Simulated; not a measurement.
The system is LiMnO2, space group R-3m.

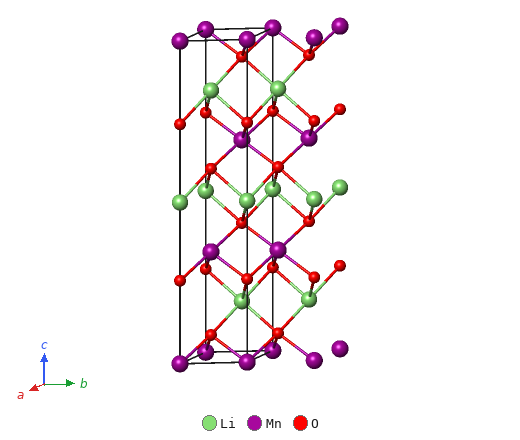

The structure (lithium green, manganese purple, oxygen red). Bonds to atoms that aren't drawn are left out. 1×2×1 conventional cells are drawn. Some periodic images of atoms are drawn too.

```
Li Mn O
1.0
     1.51112    0.87244    4.88338
    -1.51112    0.87244    4.88338
     0.00000   -1.74489    4.88338
Li Mn O
1 1 2
Direct
  0.50000 0.50000 0.50000
  0.00000 0.00000 0.00000
  0.25758 0.25758 0.25758
  0.74242 0.74242 0.74242
```

Method: PBEsol with U = 2.4 eV on Mn d; plane-wave spin-polarised DFT, collinear, default PAW files, exchange couplings from one run's states. Run with cutoff 420 eV, 10×10×10 k-mesh, Fermi-Dirac occupations, smearing width 0.02 eV, search for lower states off, 10×10×10 mesh for the sums, bands up to c30, starting moments 0 3.6 0 0 μB. The run is spin-polarised. Functional: PBEsol with U = 2.4 eV on Mn d. Couplings at constrained moments. The cell is a computed entry of a database, at its computed volume; whether it is the phase that this substance takes at low temperature was not checked, so the results belong to this structure alone. The program's own search for lower states was off in the run that this rests on. This state has no gap, for one spin at least.

Adiabatic magnons with no anisotropy gap and no damping.

Predict the magnon branches.

Without anisotropy a common turn of all spins costs nothing, so the lowest branch starts at zero at Γ. It rises as q², as in a ferromagnet. The highest branch reaches 50.8 meV on this path, between Γ and S0. No branch goes negative on this path.

Magnon branches along the path, in meV:

| point | branch 1 |
| --- | --- |
| Γ | 0.0 |
| T | 22.9 |
| H2 | 46.8 |
| H0 | 46.8 |
| L | 23.0 |
| Γ | 0.0 |
| S0 | 47.3 |

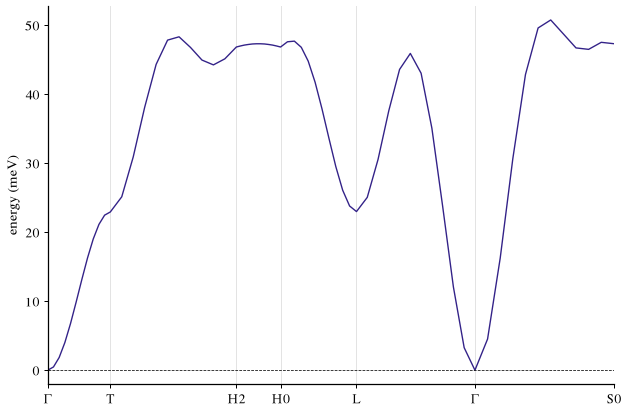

Magnon branches along the path.

Run time: 3 min on 2 threads of Arm Neoverse V2, shared host (SCF, exchange couplings and bands, from a saved state, PBEsol+U, spin-polarised, LiMnO2, 4 atoms, k-mesh 10×10×10, cutoff 420 eV). The earlier runs whose files it reads are not counted.

[Logs and program files are shortened in this print: banners, set-up blocks, solver, clock and traceback lines can be left out without a mark of their own.]

[Logs are printed without paths, hosts, clocks, repeated set-up lines and the standing remarks that a program may print on its own settings, such as how far it seeks lower states.]

[Hosts, paths, dates, database ids (printed as entryN), source tags and the programs' standing remarks are cut or masked in the printed files.]

[Where a cell is said to come from a database of computed structures, the database is the Materials Project.]
